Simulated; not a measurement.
## Pt (Fm-3m, 1 atom in the cell): from the cell to its phonons

Wanted: phonon frequencies of Pt (Fm-3m, 1 atom in the cell) and what follows from them.

Program: an electronic-structure code. Level of theory: DFT PBEsol, scalar-relativistic, plane waves, PAW. Results are calculated unless marked as measured.

## Step 1: The structure

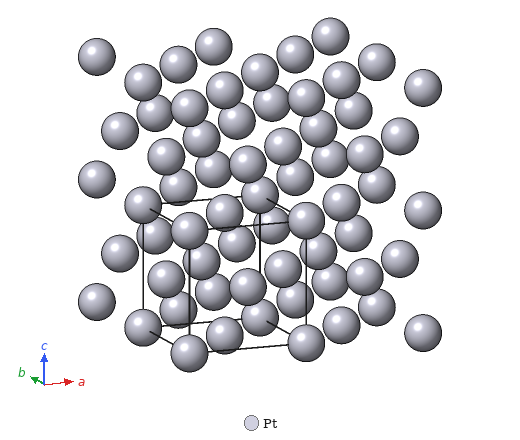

The starting structure, seen slightly off an axis (platinum light grey). 2×2×2 cells are drawn. This picture shows the conventional cell, with its axes. Some periodic images of atoms are drawn too.

## Step 2: Bringing the structure to rest

Harmonic phonons are second derivatives at a point where the forces vanish, and they are wanted at zero stress, so atoms and cell are relaxed first.

Contents of input.yaml:

```yaml
crystal:
  lattice:
    - [0.0, 1.9609, 1.9609]
    - [1.9609, 0.0, 1.9609]
    - [1.9609, 1.9609, 0.0]
  atoms:
    - { symbol: Pt, position: [0.0, 0.0, 0.0] }
kpoints:
  mp_grid: { grid: [22, 22, 22] }
hamiltonian:
  xc: pbesol
scf:
  occupations: { method: gaussian, width: 0.1 }
output:
  forces: true
  stress: true
  eigenvalues: true
  write_density: true
  write_potential: true
  elf: true
  volumetric_format: npy
relax:
  adjacent_minimum: "off"
  f_tol: 0.005
  max_steps: 80
  cell: { stress_tol: 0.05 }
```

Run with:

```sh
$ dft run input.yaml --threads 4 --pin off --max-ram 7168MiB --backend cpu --events-out ev --progress --plain --runs-dir out
```

Numbers of over 12 decimals in the logs are rounded to 6 here.

What it wrote:

```text
Engine: dft, x86_64-unknown-linux-gnu
Pseudopotentials: kind: paw
Pseudopotential: Pt, paw, valence charge 18, recommended cutoff 420 eV (normal), Pt.paw
Functional definition: PBEsol
  exchange = pbesol_x
  correlation = pbesol_c
Crystal: 1 atoms, lattice volume = 15.080 Å³
Basis set: ecut = 420 eV, 283 PW (Γ), exchange–correlation on 40×40×40 points (8 copies of the dense FFT grid, shifted against one another)
Bands: 13, of which v1, the nominal top of the filled ones, is band 9 counted from 1 (8 counted from 0)
Symmetry: 48 space group operations
Space group: Fm-3m (ITA 225), of the structure as read, at distance tolerance 2.5e-5 Å
k-points: 328 of 10648
Non-local potential: Pt, projectors of the file, l = 0: 3, l = 1: 2, l = 2: 2, l = 3: 1
PAW form: soft (Blöchl's): semilocal exchange-correlation on the pseudo side does not see the compensation charge
PAW frozen core: Pt, regenerated for the run's functional, and the local potential with it (the file was generated under x = pbe(κ = 0.804, μ = 0.219515), c = pbe(β = 0.066725))
PAW one-centre angular grid: Pt, 590 points (default); XC on 64 Gauss nodes
Initial density: superposition of atomic densities (neutral atoms: chi_scale 0, normalization atom), corrected by the library's trained network
Initial wavefunctions: pseudopotential atomic-orbital guess
Functional: x = pbesol(κ = 0.804, μ = 0.123457), c = pbesol(β = 0.046)
SCF iter   1: F=—  HF=-12383.827139 eV  |F-HF|=—  |Δ(HF+E_count)|=         —  Δρ=6.83e-3  dr2=5.34e-3  ethr=1.77e-3  ⟨swp⟩=5.0  Hψ=23616  notcnv=0
preconditioner: auto → none  [metal: Δε(μ)=0.005 eV  Ē_g=14.178 eV  σ=0.100 eV  W_gap=0.03  n_scr=8 (ndim 8)  ℏωp=30.2 eV  f_vac=0.000  D(μ)=1.87/eV (n_scr^D=26)  sad-step TF]
SCF iter   2: F=—  HF=-12383.825701 eV  |F-HF|=—  |Δ(HF+E_count)|=   1.44e-3  Δρ=3.16e-3  dr2=1.04e-3  ethr=2.97e-5  ⟨swp⟩=1.3  Hψ=7214  notcnv=0
SCF iter   3: F=—  HF=-12383.825471 eV  |F-HF|=—  |Δ(HF+E_count)|=   2.30e-4  Δρ=3.83e-4  dr2=8.60e-6  ethr=5.76e-6  ⟨swp⟩=2.0  Hψ=5793  notcnv=0
SCF iter   4: F=—  HF=-12383.825477 eV  |F-HF|=—  |Δ(HF+E_count)|=   5.69e-6  Δρ=6.93e-5  dr2=1.84e-7  ethr=4.78e-8  ⟨swp⟩=2.8  Hψ=7060  notcnv=0
iter 5 did not close the SCF: its close was put off for the readings that it lacked (scf_convergence_deferred on its scf_iter line)
SCF iter   5: F=-12383.825477 eV  HF=-12383.825477 eV  |F-HF|=3.61e-9  |Δ(HF+E_count)|=   1.16e-7  Δρ=7.25e-6  dr2=6.10e-9  ethr=1.02e-9  ⟨swp⟩=2.0  Hψ=6772  notcnv=0
SCF iter   6: F=-12383.825477 eV  HF=-12383.825477 eV  |F-HF|=3.64e-12  |Δ(HF+E_count)|=   1.17e-9  Δρ=5.13e-7  dr2=7.15e-12  ethr=3.39e-11  ⟨swp⟩=4.5  Hψ=20449  notcnv=0
SCF 1 converged in 6 iterations: F = -12383.825477 eV  dr2 = 7.15e-12
  greatest PAW one-centre occupation: 1.000 electrons in one spin orbital (limit 2), on the Pt atom at site 0 (counted from 0), in its partial waves of l = 0
relax step   1: F+E_penalty+E_count = -12383.82547730 eV  Δ(F+E_penalty+E_count) = +0.000e0 eV  max|allowed force component| = 0.000e0 eV/Å  Δτ_max = 0.0000 Å  P = -0.837 GPa  Ω = 15.080 Å³  (6 SCF iters, accepted)
Crystal: 1 atoms, lattice volume = 14.956 Å³
Initial density: handed on by an earlier stage of this run
Initial wavefunctions: those handed on with the density
iter 1 solved again at ethr=1.60e-7 eV; its pass at ethr=3.10e-3 eV (dr2=2.87e-5 eV) is discarded
SCF iter   1: F=—  HF=-12383.825269 eV  |F-HF|=—  |Δ(HF+E_count)|=         —  Δρ=5.99e-4  dr2=3.27e-5  ethr=1.60e-7  ⟨swp⟩=2.0  Hψ=28109  notcnv=0
preconditioner: auto → none  [metal: Δε(μ)=0.005 eV  Ē_g=14.282 eV  σ=0.100 eV  W_gap=0.03  n_scr=8 (ndim 8)  ℏωp=30.4 eV  f_vac=0.000  D(μ)=1.86/eV (n_scr^D=26)]
SCF iter   2: F=—  HF=-12383.825263 eV  |F-HF|=—  |Δ(HF+E_count)|=   6.44e-6  Δρ=2.83e-4  dr2=3.90e-6  ethr=1.60e-7  ⟨swp⟩=2.0  Hψ=5801  notcnv=0
SCF iter   3: F=—  HF=-12383.825263 eV  |F-HF|=—  |Δ(HF+E_count)|=   1.45e-7  Δρ=1.07e-4  dr2=6.14e-7  ethr=2.17e-8  ⟨swp⟩=2.1  Hψ=7304  notcnv=0
SCF iter   4: F=-12383.825263 eV  HF=-12383.825263 eV  |F-HF|=8.20e-10  |Δ(HF+E_count)|=   7.12e-8  Δρ=6.31e-6  dr2=1.59e-9  ethr=5.56e-10  ⟨swp⟩=7.1  Hψ=22073  notcnv=0
SCF 2 converged in 4 iterations: F = -12383.825263 eV  dr2 = 1.59e-9
relax step   2: F+E_penalty+E_count = -12383.82526259 eV  Δ(F+E_penalty+E_count) = +2.147e-4 eV  max|allowed force component| = 0.000e0 eV/Å  Δτ_max = 0.0000 Å  P = +1.542 GPa  Ω = 14.956 Å³  energy of the carried Pulay correction = +4.914e-5 eV  (4 SCF iters, dr2 threshold 1.00e-7 eV, rejected (line search))
Crystal: 1 atoms, lattice volume = 15.036 Å³
iter 1 solved again at ethr=6.15e-8 eV; its pass at ethr=3.10e-3 eV (dr2=1.11e-5 eV) is discarded
SCF iter   1: F=—  HF=-12383.825615 eV  |F-HF|=—  |Δ(HF+E_count)|=         —  Δρ=3.86e-4  dr2=1.38e-5  ethr=6.15e-8  ⟨swp⟩=2.0  Hψ=27170  notcnv=0
preconditioner: auto → none  [metal: Δε(μ)=0.005 eV  Ē_g=14.225 eV  σ=0.100 eV  W_gap=0.03  n_scr=8 (ndim 8)  ℏωp=30.3 eV  f_vac=0.000  D(μ)=1.88/eV (n_scr^D=26)]
SCF iter   2: F=—  HF=-12383.825615 eV  |F-HF|=—  |Δ(HF+E_count)|=   1.39e-7  Δρ=1.83e-4  dr2=1.65e-6  ethr=6.15e-8  ⟨swp⟩=2.0  Hψ=5846  notcnv=0
SCF iter   3: F=—  HF=-12383.825611 eV  |F-HF|=—  |Δ(HF+E_count)|=   4.45e-6  Δρ=6.88e-5  dr2=2.60e-7  ethr=9.17e-9  ⟨swp⟩=2.1  Hψ=7280  notcnv=0
SCF iter   4: F=—  HF=-12383.825611 eV  |F-HF|=—  |Δ(HF+E_count)|=   2.44e-8  Δρ=3.95e-6  dr2=7.15e-10  ethr=1.44e-9  ⟨swp⟩=1.1  Hψ=4304  notcnv=0
SCF iter   5: F=—  HF=-12383.825611 eV  |F-HF|=—  |Δ(HF+E_count)|=  6.69e-10  Δρ=5.46e-7  dr2=1.63e-11  ethr=3.97e-12  ⟨swp⟩=2.1  Hψ=6904  notcnv=0
SCF iter   6: F=-12383.825611 eV  HF=-12383.825611 eV  |F-HF|=0.00e0  |Δ(HF+E_count)|=  7.28e-12  Δρ=1.11e-7  dr2=4.76e-13  ethr=1.00e-12  ⟨swp⟩=5.0  Hψ=15982  notcnv=0
SCF 3 converged in 6 iterations: F = -12383.825611 eV  dr2 = 4.76e-13
relax step   3: F+E_penalty+E_count = -12383.82561067 eV  Δ(F+E_penalty+E_count) = -1.334e-4 eV  max|allowed force component| = 0.000e0 eV/Å  Δτ_max = 0.0000 Å  P = -0.010 GPa  Ω = 15.036 Å³  energy of the carried Pulay correction = +1.734e-5 eV  (6 SCF iters, accepted)
Initial wavefunctions: pseudopotential atomic-orbital guess (no wavefunctions were taken with the density)
iter 1 solved again at ethr=2.14e-8 eV; its pass at ethr=3.10e-3 eV (dr2=3.86e-6 eV) is discarded
SCF iter   1: F=—  HF=-12383.825594 eV  |F-HF|=—  |Δ(HF+E_count)|=         —  Δρ=6.92e-6  dr2=1.21e-9  ethr=2.14e-8  ⟨swp⟩=2.8  Hψ=34143  notcnv=0
preconditioner: auto → none  [metal: Δε(μ)=0.005 eV  Ē_g=14.224 eV  σ=0.100 eV  W_gap=0.03  n_scr=8 (ndim 8)  ℏωp=30.3 eV  f_vac=0.000  D(μ)=1.88/eV (n_scr^D=26)]
SCF iter   2: F=—  HF=-12383.825594 eV  |F-HF|=—  |Δ(HF+E_count)|=   4.19e-7  Δρ=3.16e-6  dr2=2.33e-10  ethr=6.75e-12  ⟨swp⟩=2.1  Hψ=7250  notcnv=0
SCF iter   3: F=—  HF=-12383.825594 eV  |F-HF|=—  |Δ(HF+E_count)|=  5.09e-11  Δρ=7.23e-7  dr2=4.13e-11  ethr=1.30e-12  ⟨swp⟩=2.6  Hψ=7007  notcnv=0
SCF iter   4: F=-12383.825594 eV  HF=-12383.825594 eV  |F-HF|=1.82e-12  |Δ(HF+E_count)|=  1.82e-12  Δρ=1.56e-7  dr2=8.01e-13  ethr=1.00e-12  ⟨swp⟩=5.1  Hψ=16494  notcnv=0
SCF 4 converged in 4 iterations: F = -12383.825594 eV  dr2 = 8.01e-13
relax step   4: F+E_penalty+E_count = -12383.82559442 eV  Δ(F+E_penalty+E_count) = +1.625e-5 eV  max|allowed force component| = 0.000e0 eV/Å  Δτ_max = 0.0000 Å  P = -0.009 GPa  Ω = 15.036 Å³  stress off target by 8.86e-3 GPa  SCF on the basis re-selected at this cell (its energy is not comparable with the rows above)  (4 SCF iters)
basis re-selected at this cell: Δ(F+E_penalty+E_count) = +1.625e-5 eV, ΔP = +0.001 GPa vs the last step (what re-selecting the basis moved, of the pressure what is left beyond the Pulay correction that the steps carried, after the strain that the cell walked since its last selection, with what the two solves' SCF thresholds leave and, on support functions, any second-order correction that the steps lacked; it is no measure of the basis error at this ecutwfc). This SCF's stress stands 8.86e-3 GPa from its target on what of the cell is left free (relax.cell.stress_tol is 5.00e-2 GPa) and its largest allowed force component is 0.00e0 eV/Å (relax.f_tol is 5.00e-3 eV/Å): [rest of the remark cut]
SCF converged after 4 iterations
Free energy (F): -12383.825594 eV
Harris-Foulkes:  -12383.825594 eV  (|F-HF|=1.82e-12)
Internal energy: -12383.816214 eV  (E = F + TS)
E sigma→0 (E₀):  -12383.820904 eV
Entropy (-TS):   -0.009380 eV (-9.380 meV/atom)
Fermi energy:    23.311827 eV
--- Per-component energies (eV) ---
  E_band       = -130.420617
  E_kinetic    = 638.071247
  E_local      = -1459.178063  (includes V_loc(G=0)·N_el)
  E_nonlocal   = 202.921609
  E_hartree    = 540.662665
  E_xc         = -260.489307
  E_vxc        = -302.609677  (∫ρ·V_xc dr)
  E_paw        = -9316.307704  (= ΣΔE_a)
  E_vpaw       = -290.951249  (= ΣTr[D̂ρ^β])
  E_aug_tail   = 0.000198  (compensation charges beyond the density's cutoff)
  E_ewald      = -2729.783841
  E_core_change = 0.286981  (= ΣΔE_core)
  E_smearing   = -0.009380  (= −TS)
  E_closure    = 0.000000  (closes the sum)
  Σ components = -12383.825594   (vs F -12383.825594, Δ=0.00e0)
--- Forces (eV/Å), atoms counted from 1 ---
  atom   1  Pt    -0.00000000    -0.00000000    -0.00000000
  max |Σ_I F_I| component: 8.63e-32 eV/Å
--- Stress (GPa, compression-positive) ---
       -0.008860      -0.000000      -0.000000
       -0.000000      -0.008860      -0.000000
       -0.000000      -0.000000      -0.008860
  P = ⅓ Tr σ = -0.0089 GPa (-0.089 kbar)
--- Band table (eV; the first three rows and the last of 328) ---
  k-point 0: bands = [... 5 lower, 19.4850, 19.4850, 19.4850, 21.6801, 21.6801, 37.8742, 42.8253, 42.8253]
  k-point 1: bands = [... 5 lower, 19.4464, 19.5190, 19.5190, 21.6605, 21.6605, 38.0055, 42.3591, 42.9531]
  k-point 2: bands = [... 5 lower, 19.3420, 19.6129, 19.6129, 21.6124, 21.6124, 38.3762, 41.3062, 43.3289]
  k-point 327: bands = [... 5 lower, 18.3521, 19.0893, 21.3511, 23.8241, 30.4330, 30.9888, 32.1117, 35.3531]
--- Relaxed structure (3 steps of the walk, 2 accepted, 1 SCFs on fresh bases) ---
  F+E_penalty+E_count = -12383.82559442 eV   max|allowed force component| = 0.000e0 eV/Å   (the final SCF, on the basis selected at the relaxed cell)
  cell:  # Å, volume = 15.0361 Å³
    - [0, 1.959002, 1.959002]
    - [1.959002, 0, 1.959002]
    - [1.959002, 1.959002, 0]
  atoms:
    - { symbol: Pt, position: [0.0, 0.0, 0.0] }
```

Run time: 3.7 s. Hardware: 4 threads of Intel Xeon Platinum 8375C at 2.90GHz (Ice Lake), shared host; peak memory 0.43 GiB; 13 s of CPU time.

Little changed from the start: no atom moved by 0.005 Å and no cell edge by 0.1 %.

This step gave:

| Item | Value |
| --- | --- |
| pressure | -0.008860 GPa |
| volume per atom | 15.04 Å³ |
| gap on the k-mesh | 0 eV |

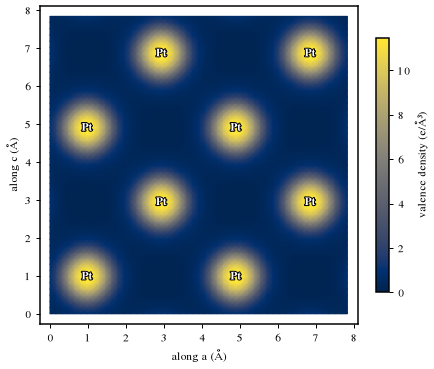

Valence density in the ac plane of the conventional cell at fractional y = 0.000, with atoms of Pt within 0.2 Å of it. It is the smooth field of the valence electrons, not physical close to the nuclei. The map starts off the cell's origin, so that atoms lie inside it.

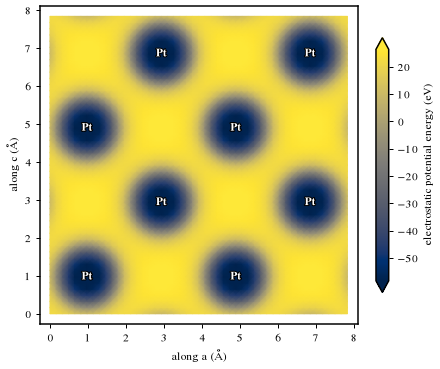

Electrostatic potential energy in the ac plane of the conventional cell at fractional y = 0.000, with atoms of Pt within 0.2 Å of it. With pseudopotentials it is smooth inside the atoms' cores, unlike the true potential. The map starts off the cell's origin, so that atoms lie inside it.

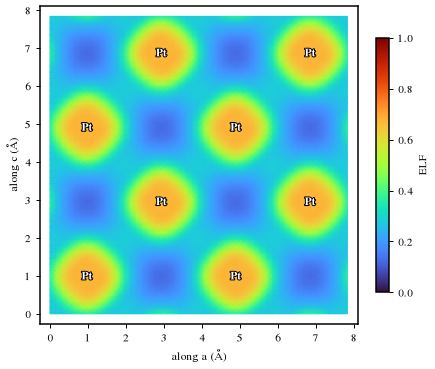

ELF in the ac plane of the conventional cell at fractional y = 0.000, with atoms of Pt within 0.2 Å of it. It is the smooth field of the valence electrons, not physical close to the nuclei. The map starts off the cell's origin, so that atoms lie inside it.

In this step the volume went from 15.08 to 15.04 Å³/atom.

## Step 3: Tight relaxation

Phonons need a cell at rest on their own settings, so the relaxation is repeated with tight tolerances on forces and stress, using the mesh and the filling of the phonon run that follows.

Contents of input.yaml:

```yaml
crystal:
  lattice:
    - [0.0, 1.9590018018, 1.9590018018]
    - [1.9590018018, 0.0, 1.9590018018]
    - [1.9590018018, 1.9590018018, 0.0]
  atoms:
    - { symbol: Pt, position: [0.0, 0.0, 0.0] }
kpoints:
  mp_grid: { grid: [24, 24, 24] }
hamiltonian:
  xc: pbesol
scf:
  occupations: { method: methfessel_paxton, width: 0.2 }
output:
  forces: true
  stress: true
  eigenvalues: true
relax:
  adjacent_minimum: "off"
  f_tol: 0.001
  max_steps: 60
  cell: { stress_tol: 0.01 }
```

What it wrote:

```text
[...]
Crystal: 1 atoms, lattice volume = 15.036 Å³
Basis set: ecut = 420 eV, 283 PW (Γ), exchange–correlation on 40×40×40 points (8 copies of the dense FFT grid, shifted against one another)
Bands: 13, of which v1, the nominal top of the filled ones, is band 9 counted from 1 (8 counted from 0)
Symmetry: 48 space group operations
[...]
k-points: 413 of 13824
[...]
k-point 2: bands = [... 5 lower, 19.3644, 19.5957, 19.5957, 21.6231, 21.6231, 38.3030, 41.5053, 43.2531]
  k-point 412: bands = [... 5 lower, 18.7073, 18.7073, 21.2952, 23.8263, 30.4161, 31.5719, 31.5719, 35.3591]
--- Relaxed structure (3 steps of the walk, 2 accepted, 1 SCFs on fresh bases) ---
[...]
cell:  # Å, volume = 15.0347 Å³
    - [0, 1.958940, 1.958940]
    - [1.958940, 0, 1.958940]
    - [1.958940, 1.958940, 0]
  atoms:
    - { symbol: Pt, position: [0.0, 0.0, 0.0] }
[key lines of the parts left out:]
SCF converged after 4 iterations
Free energy (F): -12383.820512 eV
Fermi energy:    23.316136 eV
P = ⅓ Tr σ = -0.0003 GPa (-0.003 kbar)
```

Run time: 5.4 s. Hardware: 4 threads; peak memory 0.43 GiB; 16 s of CPU time.

Little changed from the start: no atom moved by 0.005 Å and no cell edge by 0.1 %.

Numbers from this step:

- pressure: -3.20e-4 GPa
- volume per atom: 15.03 Å³

The forces vanish by symmetry and the pressure is 0.000 GPa, within the tolerances set. The cell now holds 15.03 Å³/atom.

(Continued in part 2 of 2.)

[Logs are printed without paths, hosts, clocks, repeated set-up lines and the standing remarks that a program may print on its own settings, such as how far it seeks lower states.]

[Hosts, paths, dates, database ids (printed as entryN), source tags and the programs' standing remarks are cut or masked in the printed files.]
